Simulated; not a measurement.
## Molecular dynamics, with input and output: La4Co2Sn5 (part 1 of 6)

- system: La4Co2Sn5 (disordered cell, 11 atoms in the cell)
- method: DFT PBE, scalar-relativistic, plane waves, PAW, spin-polarised

The structure derives from a Materials Project entry. It belongs to a series of runs on one base structure; here: quench, thermostat set-point from 2400 to 300 K. Figures and captions count atoms from 1; the log counts them from 0 in places.

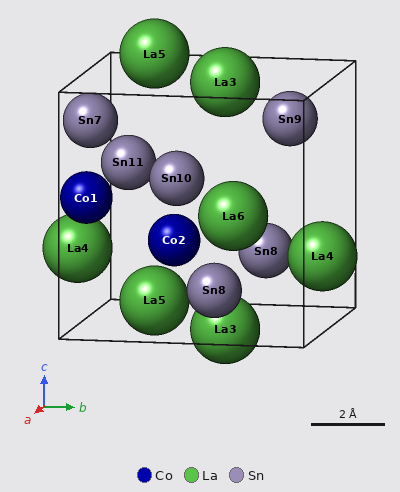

Fig. 1: The structure as given in the input (spheres-only view of the cell of the calculation, seen slightly off an axis; atoms are numbered from 1 in the order of the input). An atom can appear more than once, as a periodic image.

### Input
```yaml
crystal:
  lattice:
    - [6.9314486135, 0.0, 0.0]
    - [0.0, 6.9314486135, 0.0]
    - [0.0, 0.0, 6.9314486135]
  atoms:
    - { symbol: Co, position: [0.9208122798, 0.095472595, 0.5642378986], spin: 0.62 }
    - { symbol: Co, position: [0.1713337379, 0.295246941, 0.2776888508], spin: 0.62 }
    - { symbol: La, position: [0.4607833338, 0.5650449449, 0.9732833625] }
    - { symbol: La, position: [0.6766032992, 0.0079121989, 0.3180120236] }
    - { symbol: La, position: [0.0518817071, 0.1896012036, 0.0102862173] }
    - { symbol: La, position: [0.451800363, 0.5959103544, 0.4309169939] }
    - { symbol: Sn, position: [0.6059655397, 0.0456118219, 0.8240697318] }
    - { symbol: Sn, position: [0.0144683157, 0.6374442409, 0.2215906206] }
    - { symbol: Sn, position: [0.0817609755, 0.750062114, 0.7707723591] }
    - { symbol: Sn, position: [0.8105194061, 0.4411652124, 0.6356850127] }
    - { symbol: Sn, position: [0.2579687306, 0.1272091952, 0.6002738002] }
basis:
  ecutwfc: 420
kpoints:
  mp_grid: { grid: [1, 1, 1] }
hamiltonian:
  xc: pbe
scf:
  occupations: { method: gaussian, width: 0.1 }
  lower_state_search: "off"
  convergence: { dr2_threshold: 1.0e-06 }
output:
  forces: true
  stress: true
  eigenvalues: true
  populations: true
magnetization:
  spin_polarized: true
md:
  timestep: 3.0
  n_steps: 240
  ensemble: nvt_langevin
  friction: 0.04
  temperature: 2400
  initial_velocities: maxwell_boltzmann
  seed: 57058
  temperature_schedule: [{ n_steps: 240, end_temperature: 300 }]
```

Command:
```bash
dft run input.yaml --threads 8 --pin off --max-ram 14336MiB --backend cpu --events-out ev --progress --plain --runs-dir out
```

### What the program printed
```
Warning: md: disabling space-group detection — thermal motion breaks the input geometry's symmetry, so no spatial operation reduces the k-mesh or symmetrises the density; time reversal is kept, so that k and −k are solved as one point where they differ and the mesh holds both, and exact exchange and, on two spinor components, a DFT+U term hold to it where the run has them: on two components no moment then forms, and a state that bears one, which a typed moment (crystal.atoms[].spin; refused beside efield: under a hybrid functional) reaches, can lie lower, under hf by electronvolts; crystal.symmetry.detect: false (a key that needs symmetry detection or time reversal refuses this as the deck is read) with time_reversal: false beside it drops time reversal too
Warning: scf.convergence.dr2_threshold = 1e-6 eV is looser than this run's default, which is 1e-7 eV or tighter. The error in the forces grows as the threshold's square root, so leave the key out unless less accurate forces are enough
Warning: output.stress: scf.convergence.dr2_threshold = 1e-6 eV is looser than the 1.1e-9 eV advised for a printed stress (1e-10 eV for each atom of the cell: 11). What an SCF threshold leaves in a stress goes as its square root, and in the free energy as the threshold itself, and one threshold admits the most on a small cell: of the crystals measured, under no hybrid functional and no lock of the moments, on runs that ended without the residual-converged pass, on stresses that held no estimate of that error, the worst erred by over 100 MPa in a component at 1e-7 eV an atom and by under 5 at 1e-10. Set scf.convergence.dr2_threshold to 1.1e-9 eV or tighter. The threshold is an SCF's pass mark: one that does not reach it within its budget of iterations ends unconverged, or closes short of it on a stop that the run arms, and scf.convergence.dr2_threshold's page says what that costs each kind of run
La: projections on atomic orbitals take those of the free atom [Kr 4d10] 4f0 5s2 5p6 5d1 6s2, of charge +0.00 (hamiltonian.pseudopotentials.projection_atoms); the dataset's partial waves leave at most 1.9e-5 of an orbital's norm unspanned inside its sphere
Engine: dft, aarch64-unknown-linux-gnu
Pseudopotentials: kind: paw
Pseudopotential: Co, paw, valence charge 17, recommended cutoff 420 eV (normal), Co.paw
Pseudopotential: La, paw, valence charge 11, recommended cutoff 420 eV (normal), La.paw
Pseudopotential: Sn, paw, valence charge 14, recommended cutoff 420 eV (normal), Sn.paw
Functional definition: PBE
  parameter kappa = 0.804
  parameter beta = 0.06672455060314922
  exchange = pbe_x(kappa = kappa, mu = beta*pi^2/3)
  correlation = pbe_c(beta = beta)
Crystal: 11 atoms, lattice volume = 333.021 Å³
Basis set: ecut = 420 eV, 6619 PW (Γ), exchange–correlation on 96×96×96 points (8 copies of the dense FFT grid, shifted against one another)
Bands: 90, of which v1, the nominal top of the filled ones, is band 74 counted from 1 (73 counted from 0)
Symmetry: 1 space group operations
k-points: 1
Non-local potential: Co, projectors of the file, l = 0: 3, l = 1: 2, l = 2: 3, l = 3: 1
Non-local potential: La, projectors of the file, l = 0: 3, l = 1: 2, l = 2: 2, l = 3: 3
Non-local potential: Sn, projectors of the file, l = 0: 2, l = 1: 2, l = 2: 2, l = 3: 2
PAW form: soft (Blöchl's): semilocal exchange-correlation on the pseudo side does not see the compensation charge
PAW one-centre angular grid: Co, 590 points (default); XC on 64 Gauss nodes
PAW one-centre angular grid: La, 590 points (default); XC on 64 Gauss nodes
PAW one-centre angular grid: Sn, 590 points (default); XC on 64 Gauss nodes
Initial density: superposition of atomic densities (chi_scale 0.1, normalization cell, long waves kept (reshape's long-wave potential 0.03 eV rms))
Starting moments: Σ|m| = 1.24 μB on 2 of 11 sites
Initial wavefunctions: pseudopotential atomic-orbital guess
Functional: x = pbe(κ = 0.804, μ = 0.2195149727645171), c = pbe(β = 0.06672455060314922)
SCF iter   1: F=—  HF=-65383.855304 eV  |F-HF|=—  |Δ(HF+E_count)|=         —  Δρ=3.60e-2 (↑2.57e-2 ↓3.60e-2)  dr2=4.00e1  dr2_m=4.08e-1  M=0.436 μB ∫|m|=0.841 μB  β_m=0.30  ethr=3.10e-3  ⟨swp⟩=7.0  Hψ=747  notcnv=0
preconditioner: auto → Resta (q_TF=auto, 2.383 Å⁻¹)  ε∞=4.2  [insulator: Δε(μ)=0.099 eV  Ē_g=12.653 eV  σ=0.100 eV  W_gap=0.52  n_scr=80 (ndim 8)  ℏωp=22.7 eV  f_vac=0.000  D(μ)=10.41/eV (n_scr^D=80)  ε∞_Penn≈4.2]
spin=Collinear: Resta preconditioning applied to the charge; magnetization (m = ρ↑ − ρ↓) channel mixes plain (no charge-response kernel on spin).
SCF iter   2: F=—  HF=-65379.303076 eV  |F-HF|=—  |Δ(HF+E_count)|=    4.55e0  Δρ=6.21e-2 (↑5.07e-2 ↓6.21e-2)  dr2=3.87e1  dr2_m=2.05e-1  M=1.110 μB ∫|m|=1.439 μB  β_m=0.30  ethr=3.10e-3  ⟨swp⟩=7.5  Hψ=524  notcnv=0  defer=14
preconditioner: auto → Kerker (q_TF=auto, 2.383 Å⁻¹)  [metal: Δε(μ)=0.024 eV  Ē_g=13.549 eV  σ=0.100 eV  W_gap=0.13  n_scr=80 (ndim 8)  ℏωp=22.7 eV  f_vac=0.000  D(μ)=11.98/eV (n_scr^D=80)]
spin=Collinear: Kerker preconditioning applied to the charge; magnetization (m = ρ↑ − ρ↓) channel mixes plain (no charge-response kernel on spin).
SCF iter   3: F=—  HF=-65380.192663 eV  |F-HF|=—  |Δ(HF+E_count)|=   8.90e-1  Δρ=6.29e-2 (↑4.88e-2 ↓6.29e-2)  dr2=4.12e1  dr2_m=3.80e-1  M=0.047 μB ∫|m|=0.819 μB  β_m=0.30  ethr=3.10e-3  ⟨swp⟩=4.0  Hψ=446  notcnv=0  defer=14
SCF iter   4: F=—  HF=-65377.592405 eV  |F-HF|=—  |Δ(HF+E_count)|=    2.60e0  Δρ=4.43e-2 (↑2.73e-2 ↓4.43e-2)  dr2=1.80e1  dr2_m=2.35e-1  M=0.207 μB ∫|m|=0.574 μB  β_m=0.30  ethr=3.10e-3  ⟨swp⟩=7.0  Hψ=424  notcnv=0  defer=14
SCF iter   5: F=—  HF=-65376.699034 eV  |F-HF|=—  |Δ(HF+E_count)|=   8.93e-1  Δρ=1.52e-2 (↑8.38e-3 ↓1.52e-2)  dr2=2.47e0  dr2_m=5.80e-2  M=0.413 μB ∫|m|=0.760 μB  β_m=0.30  ethr=3.10e-3  ⟨swp⟩=3.0  Hψ=270  notcnv=0  defer=14
SCF iter   6: F=—  HF=-65376.670593 eV  |F-HF|=—  |Δ(HF+E_count)|=   2.84e-2  Δρ=2.78e-2 (↑1.90e-2 ↓2.78e-2)  dr2=6.86e0  dr2_m=1.40e-1  M=1.240 μB ∫|m|=1.463 μB  β_m=1.00  ethr=1.67e-3  ⟨swp⟩=7.0  Hψ=263  notcnv=0  defer=14
SCF iter   7: F=—  HF=-65376.440763 eV  |F-HF|=—  |Δ(HF+E_count)|=   2.30e-1  Δρ=1.11e-2 (↑2.53e-3 ↓1.11e-2)  dr2=4.05e-1  dr2_m=1.08e-1  M=1.334 μB ∫|m|=1.619 μB  β_m=0.30  ethr=1.67e-3  ⟨swp⟩=5.0  Hψ=278  notcnv=0  defer=14
SCF iter   8: F=—  HF=-65376.448664 eV  |F-HF|=—  |Δ(HF+E_count)|=   7.90e-3  Δρ=4.80e-3 (↑4.60e-3 ↓4.80e-3)  dr2=5.27e-2  dr2_m=5.91e-2  M=1.447 μB ∫|m|=1.747 μB  β_m=0.30  ethr=2.74e-4  ⟨swp⟩=5.0  Hψ=233  notcnv=0  defer=14
SCF iter   9: F=—  HF=-65376.461906 eV  |F-HF|=—  |Δ(HF+E_count)|=   1.32e-2  Δρ=4.14e-3 (↑4.14e-3 ↓3.97e-3)  dr2=1.70e-2  dr2_m=4.80e-2  M=1.523 μB ∫|m|=1.844 μB  β_m=0.30  ethr=3.56e-5  ⟨swp⟩=3.0  Hψ=378  notcnv=0  defer=14
SCF iter  10: F=—  HF=-65376.473174 eV  |F-HF|=—  |Δ(HF+E_count)|=   1.13e-2  Δρ=3.85e-3 (↑3.85e-3 ↓3.18e-3)  dr2=5.18e-3  dr2_m=3.68e-2  M=1.572 μB ∫|m|=1.911 μB  β_m=0.30  ethr=1.15e-5  ⟨swp⟩=2.0  Hψ=240  notcnv=0  defer=14
SCF iter  11: F=—  HF=-65376.483254 eV  |F-HF|=—  |Δ(HF+E_count)|=   1.01e-2  Δρ=3.65e-3 (↑3.65e-3 ↓3.03e-3)  dr2=3.21e-3  dr2_m=3.37e-2  M=1.652 μB ∫|m|=2.006 μB  β_m=0.30  ethr=3.50e-6  ⟨swp⟩=2.0  Hψ=239  notcnv=0  defer=14
SCF iter  12: F=—  HF=-65376.491940 eV  |F-HF|=—  |Δ(HF+E_count)|=   8.69e-3  Δρ=3.68e-3 (↑3.15e-3 ↓3.68e-3)  dr2=3.57e-3  dr2_m=3.51e-2  M=1.744 μB ∫|m|=2.111 μB  β_m=0.30  ethr=2.17e-6  ⟨swp⟩=2.5  Hψ=332  notcnv=0  defer=14
SCF iter  13: F=—  HF=-65376.499262 eV  |F-HF|=—  |Δ(HF+E_count)|=   7.32e-3  Δρ=3.51e-3 (↑2.77e-3 ↓3.51e-3)  dr2=2.60e-3  dr2_m=3.00e-2  M=1.795 μB ∫|m|=2.183 μB  β_m=0.30  ethr=2.17e-6  ⟨swp⟩=2.0  Hψ=240  notcnv=0  defer=14
SCF iter  14: F=—  HF=-65376.505438 eV  |F-HF|=—  |Δ(HF+E_count)|=   6.18e-3  Δρ=3.08e-3 (↑2.56e-3 ↓3.08e-3)  dr2=1.36e-3  dr2_m=2.42e-2  M=1.834 μB ∫|m|=2.241 μB  β_m=0.30  ethr=1.75e-6  ⟨swp⟩=2.0  Hψ=240  notcnv=0  defer=14
Mixer restart at iter 14: flushing history
spin-set hold released at iteration 14 (site moments contracting): the magnetisation degrees of freedom join the quasi-Newton model from the next iteration; the mixer history was flushed
SCF iter  15: F=—  HF=-65376.510506 eV  |F-HF|=—  |Δ(HF+E_count)|=   5.07e-3  Δρ=2.61e-3 (↑2.61e-3 ↓2.30e-3)  dr2=1.38e-3  dr2_m=1.83e-2  M=1.873 μB ∫|m|=2.297 μB  β_m=0.65  ethr=9.19e-7  ⟨swp⟩=2.0  Hψ=275  notcnv=0  defer=14
SCF iter  16: F=—  HF=-65376.534445 eV  |F-HF|=—  |Δ(HF+E_count)|=   2.39e-2  Δρ=8.10e-3 (↑2.18e-3 ↓8.10e-3)  dr2=3.17e-1  dr2_m=2.93e-2  M=1.950 μB ∫|m|=2.451 μB  β_m=0.07  ethr=9.19e-7  ⟨swp⟩=4.0  Hψ=372  notcnv=0  defer=14  recentre
SCF iter  17: F=—  HF=-65376.514956 eV  |F-HF|=—  |Δ(HF+E_count)|=   1.95e-2  Δρ=2.32e-3 (↑2.32e-3 ↓1.99e-3)  dr2=1.67e-3  dr2_m=1.39e-2  M=1.903 μB ∫|m|=2.347 μB  β_m=0.23  ethr=9.19e-7  ⟨swp⟩=4.0  Hψ=425  notcnv=0  defer=14
SCF iter  18: F=—  HF=-65376.526398 eV  |F-HF|=—  |Δ(HF+E_count)|=   1.14e-2  Δρ=1.23e-3 (↑8.94e-4 ↓1.23e-3)  dr2=1.05e-2  dr2_m=9.83e-4  M=1.970 μB ∫|m|=2.514 μB  β_m=0.24  ethr=9.19e-7  ⟨swp⟩=4.0  Hψ=359  notcnv=0  defer=14
SCF iter  19: F=—  HF=-65376.525845 eV  |F-HF|=—  |Δ(HF+E_count)|=   5.53e-4  Δρ=6.81e-4 (↑5.60e-4 ↓6.81e-4)  dr2=1.22e-3  dr2_m=9.29e-4  M=1.985 μB ∫|m|=2.581 μB  β_m=0.62  ethr=9.19e-7  ⟨swp⟩=3.0  Hψ=350  notcnv=0  defer=14
SCF iter  20: F=—  HF=-65376.526507 eV  |F-HF|=—  |Δ(HF+E_count)|=   6.62e-4  Δρ=4.08e-4 (↑2.45e-4 ↓4.08e-4)  dr2=1.04e-3  dr2_m=1.66e-4  M=1.978 μB ∫|m|=2.547 μB  β_m=0.81  ethr=8.25e-7  ⟨swp⟩=2.0  Hψ=277  notcnv=0  defer=14
SCF iter  21: F=—  HF=-65376.526583 eV  |F-HF|=—  |Δ(HF+E_count)|=   7.59e-5  Δρ=9.97e-5 (↑9.32e-5 ↓9.97e-5)  dr2=2.92e-5  dr2_m=2.45e-5  M=1.975 μB ∫|m|=2.544 μB  β_m=0.88  ethr=7.03e-7  ⟨swp⟩=2.0  Hψ=205  notcnv=0  defer=14
SCF iter  22: F=—  HF=-65376.526546 eV  |F-HF|=—  |Δ(HF+E_count)|=   3.74e-5  Δρ=8.09e-5 (↑5.27e-5 ↓8.09e-5)  dr2=5.10e-5  dr2_m=2.48e-6  M=1.976 μB ∫|m|=2.549 μB  β_m=0.94  ethr=1.97e-8  ⟨swp⟩=3.0  Hψ=334  notcnv=0  defer=14
SCF iter  23: F=—  HF=-65376.526547 eV  |F-HF|=—  |Δ(HF+E_count)|=   1.25e-6  Δρ=5.49e-5 (↑2.46e-5 ↓5.49e-5)  dr2=1.93e-5  dr2_m=9.08e-7  M=1.976 μB ∫|m|=2.546 μB  β_m=0.97  ethr=1.97e-8  ⟨swp⟩=2.0  Hψ=239  notcnv=0  defer=14
SCF iter  24: F=—  HF=-65376.526558 eV  |F-HF|=—  |Δ(HF+E_count)|=   1.09e-5  Δρ=1.96e-4 (↑1.03e-4 ↓1.96e-4)  dr2=2.65e-4  dr2_m=7.75e-6  M=1.976 μB ∫|m|=2.545 μB  β_m=0.59  ethr=1.31e-8  ⟨swp⟩=3.0  Hψ=326  notcnv=0  defer=14  recentre
iter 25 did not close the SCF: its close was put off for a magnetic moment that had not settled (scf_convergence_deferred on its scf_iter line)
SCF iter  25: F=-65376.526546 eV  HF=-65376.526546 eV  |F-HF|=8.70e-8  |Δ(HF+E_count)|=   1.15e-5  Δρ=7.16e-6 (↑5.42e-6 ↓7.16e-6)  dr2=2.75e-7  dr2_m=6.68e-8  M=1.976 μB ∫|m|=2.545 μB  β_m=0.79  ethr=6.76e-10  ⟨swp⟩=19.0  Hψ=1644  notcnv=0
SCF iter  26: F=—  HF=-65376.526547 eV  |F-HF|=—  |Δ(HF+E_count)|=   1.64e-7  Δρ=1.86e-5 (↑1.00e-5 ↓1.86e-5)  dr2=2.38e-6  dr2_m=6.27e-8  M=1.976 μB ∫|m|=2.545 μB  β_m=0.63  ethr=1.86e-10  ⟨swp⟩=2.5  Hψ=262  notcnv=0  recentre
SCF iter  27: F=-65376.526546 eV  HF=-65376.526547 eV  |F-HF|=1.92e-7  |Δ(HF+E_count)|=   9.19e-8  Δρ=5.15e-6 (↑3.58e-6 ↓5.15e-6)  dr2=2.27e-7  dr2_m=6.16e-9  M=1.976 μB ∫|m|=2.545 μB  ethr=1.86e-10  ⟨swp⟩=3.0  Hψ=722  notcnv=0
SCF 1 converged in 27 iterations: F = -65376.526546 eV  dr2 = 2.27e-7
  greatest PAW one-centre occupation: 1.002 electrons in one spin orbital (limit 2), on the Co atom at site 0 (counted from 0), in its partial waves of l = 1
md step     0: t =     0.00 fs  T =  2181.8 K (target 2400.0 K)  F+E_penalty+E_count = -65376.52654634 eV  E_kin = 3.102240 eV  P_inst = -1.6307 GPa  (27 SCF iters)
Initial density: handed on by an earlier stage of this run
Starting moments: Σ|m| = 1.24 μB on 2 of 11 sites; this step starts from the density that it was given
Initial wavefunctions: those handed on with the density
iter 1 solved again at ethr=5.69e-5 eV; its pass at ethr=3.10e-3 eV (dr2=8.42e-2 eV) is discarded
SCF iter   1: F=—  HF=-65376.533102 eV  |F-HF|=—  |Δ(HF+E_count)|=         —  Δρ=2.88e-3 (↑2.24e-3 ↓2.88e-3)  dr2=8.63e-2  dr2_m=4.47e-3  M=1.980 μB ∫|m|=2.545 μB  β_m=0.30  ethr=5.69e-5  ⟨swp⟩=2.0  Hψ=830  notcnv=0
preconditioner: auto → Resta (q_TF=auto, 2.383 Å⁻¹)  ε∞=3.6  [insulator: Δε(μ)=0.327 eV  Ē_g=13.956 eV  σ=0.100 eV  W_gap=0.98  n_scr=80 (ndim 8)  ℏωp=22.7 eV  f_vac=0.000  D(μ)=0.81/eV (n_scr^D=0)  ε∞_Penn≈3.6]
spin=Collinear: Resta preconditioning applied to the charge; magnetization (m = ρ↑ − ρ↓) channel mixes plain (no charge-response kernel on spin).
SCF iter   2: F=—  HF=-65376.547423 eV  |F-HF|=—  |Δ(HF+E_count)|=   1.43e-2  Δρ=7.35e-3 (↑5.27e-3 ↓7.35e-3)  dr2=4.56e-1  dr2_m=5.72e-3  M=1.981 μB ∫|m|=2.550 μB  β_m=0.14  ethr=5.69e-5  ⟨swp⟩=2.5  Hψ=360  notcnv=0  recentre
SCF iter   3: F=—  HF=-65376.528599 eV  |F-HF|=—  |Δ(HF+E_count)|=   1.88e-2  Δρ=1.71e-3 (↑1.36e-3 ↓1.71e-3)  dr2=2.49e-2  dr2_m=2.64e-3  M=1.980 μB ∫|m|=2.543 μB  β_m=0.09  ethr=5.69e-5  ⟨swp⟩=2.0  Hψ=238  notcnv=0
SCF iter   4: F=—  HF=-65376.527320 eV  |F-HF|=—  |Δ(HF+E_count)|=   1.28e-3  Δρ=1.03e-3 (↑1.03e-3 ↓9.14e-4)  dr2=7.30e-3  dr2_m=1.25e-3  M=1.981 μB ∫|m|=2.546 μB  β_m=0.16  ethr=1.68e-5  ⟨swp⟩=1.0  Hψ=180  notcnv=0
SCF iter   5: F=—  HF=-65376.526692 eV  |F-HF|=—  |Δ(HF+E_count)|=   6.27e-4  Δρ=4.72e-4 (↑3.93e-4 ↓4.72e-4)  dr2=1.32e-3  dr2_m=2.92e-4  M=1.981 μB ∫|m|=2.541 μB  β_m=0.22  ethr=4.93e-6  ⟨swp⟩=2.0  Hψ=256  notcnv=0
SCF iter   6: F=—  HF=-65376.526737 eV  |F-HF|=—  |Δ(HF+E_count)|=   4.46e-5  Δρ=3.18e-4 (↑2.82e-4 ↓3.18e-4)  dr2=1.10e-3  dr2_m=2.17e-5  M=1.981 μB ∫|m|=2.541 μB  β_m=0.35  ethr=8.94e-7  ⟨swp⟩=2.0  Hψ=271  notcnv=0
SCF iter   7: F=—  HF=-65376.526781 eV  |F-HF|=—  |Δ(HF+E_count)|=   4.40e-5  Δρ=8.18e-5 (↑8.18e-5 ↓8.10e-5)  dr2=6.27e-5  dr2_m=5.80e-6  M=1.981 μB ∫|m|=2.541 μB  β_m=0.53  ethr=7.43e-7  ⟨swp⟩=2.0  Hψ=210  notcnv=0
SCF iter   8: F=—  HF=-65376.526724 eV  |F-HF|=—  |Δ(HF+E_count)|=   5.73e-5  Δρ=4.77e-5 (↑2.73e-5 ↓4.77e-5)  dr2=7.11e-6  dr2_m=3.48e-6  M=1.981 μB ∫|m|=2.541 μB  β_m=0.62  ethr=4.24e-8  ⟨swp⟩=2.0  Hψ=267  notcnv=0
SCF iter   9: F=—  HF=-65376.526728 eV  |F-HF|=—  |Δ(HF+E_count)|=   4.05e-6  Δρ=8.62e-5 (↑3.33e-5 ↓8.62e-5)  dr2=4.26e-5  dr2_m=2.60e-6  M=1.981 μB ∫|m|=2.540 μB  β_m=0.65  ethr=4.80e-9  ⟨swp⟩=2.5  Hψ=287  notcnv=0  recentre
SCF iter  10: F=—  HF=-65376.526726 eV  |F-HF|=—  |Δ(HF+E_count)|=   1.15e-6  Δρ=3.21e-5 (↑8.14e-6 ↓3.21e-5)  dr2=5.24e-6  dr2_m=5.45e-7  M=1.981 μB ∫|m|=2.540 μB  β_m=0.64  ethr=4.80e-9  ⟨swp⟩=2.0  Hψ=214  notcnv=0
SCF iter  11: F=-65376.526726 eV  HF=-65376.526726 eV  |F-HF|=2.57e-7  |Δ(HF+E_count)|=   1.47e-7  Δρ=7.71e-6 (↑7.71e-6 ↓4.50e-6)  dr2=3.41e-7  dr2_m=3.68e-8  M=1.981 μB ∫|m|=2.540 μB  ethr=6.76e-10  ⟨swp⟩=11.0  Hψ=943  notcnv=0
SCF 2 converged in 11 iterations: F = -65376.526726 eV  dr2 = 3.41e-7
[... from here on the iterations of each SCF are left out, up to the last one ...]
md step     1: t =     3.00 fs  T =  2841.5 K (target 2395.6 K)  F+E_penalty+E_count = -65376.52672609 eV  E_kin = 4.040196 eV  P_inst = -1.2791 GPa  (11 SCF iters)
[... from here on the SCF iterations and repeated set-up lines of each step are left out, up to the last step ...]
SCF 3 converged in 14 iterations: F = -65376.535584 eV  dr2 = 7.45e-7
md step     2: t =     6.00 fs  T =  3427.3 K (target 2386.9 K)  F+E_penalty+E_count = -65376.53558389 eV  E_kin = 4.873152 eV  P_inst = -0.9622 GPa  (14 SCF iters)
SCF 4 converged in 13 iterations: F = -65376.525739 eV  dr2 = 9.37e-8
md step     3: t =     9.00 fs  T =  2641.7 K (target 2378.1 K)  F+E_penalty+E_count = -65376.52573879 eV  E_kin = 3.756157 eV  P_inst = -1.2344 GPa  (13 SCF iters)
SCF 5 converged in 12 iterations: F = -65376.488589 eV  dr2 = 8.05e-7
md step     4: t =    12.00 fs  T =  2566.0 K (target 2369.4 K)  F+E_penalty+E_count = -65376.48858901 eV  E_kin = 3.648513 eV  P_inst = -1.1098 GPa  (12 SCF iters)
SCF 6 converged in 11 iterations: F = -65376.434964 eV  dr2 = 2.87e-7
md step     5: t =    15.00 fs  T =  2800.2 K (target 2360.6 K)  F+E_penalty+E_count = -65376.43496389 eV  E_kin = 3.981528 eV  P_inst = -0.7634 GPa  (11 SCF iters)
SCF 7 converged in 13 iterations: F = -65376.370012 eV  dr2 = 4.74e-7
md step     6: t =    18.00 fs  T =  2333.7 K (target 2351.9 K)  F+E_penalty+E_count = -65376.37001200 eV  E_kin = 3.318151 eV  P_inst = -0.7205 GPa  (13 SCF iters)
SCF 8 converged in 12 iterations: F = -65376.307435 eV  dr2 = 2.40e-7
```

Time and hardware: the PBE dynamics run behind this (11 atoms in its input) needed 6.6 min of wall time on 8 threads of Arm Neoverse V2, with a peak memory of 0.62 GiB. The host was shared with other jobs. The program was a development build.
